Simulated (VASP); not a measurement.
# GaP: infrared lines

GaP (space group P6₃mc, No. 186), with a = 3.799 Å and c = 6.266 Å. The modes were computed with LDA in VASP (10 × 10 × 6 k-points), at the computed lattice constants. Each line is drawn with a width of 8 cm⁻¹, chosen for the plot; the lines are those of transverse modes, and the longitudinal ones of polar modes lie higher.

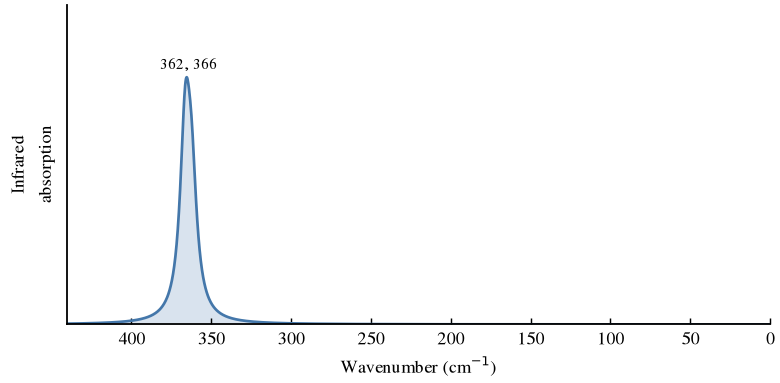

Of the 12 modes at the zone centre three are acoustic. The other 9 lie at six frequencies. In the infrared spectrum the mode at 366.2 cm⁻¹ is the strongest.

| frequency (cm⁻¹) | modes | infrared (strongest = 100) |
| --- | --- | --- |
| 75.9 | 2 | 0 |
| 232.5 | 1 | 0 |
| 356.8 | 2 | 0 |
| 362.3 | 1 | 59 |
| 366.2 | 2 | 100 |
| 375.2 | 1 | 0 |

Measured cost: 3.5 min on 8 MPI ranks of Intel Xeon 6975P-C (Granite Rapids), shared host (VASP, DFPT phonons and dielectric response, LDA, GaP, 4 atoms, k-mesh 10×10×6, cutoff 450 eV).
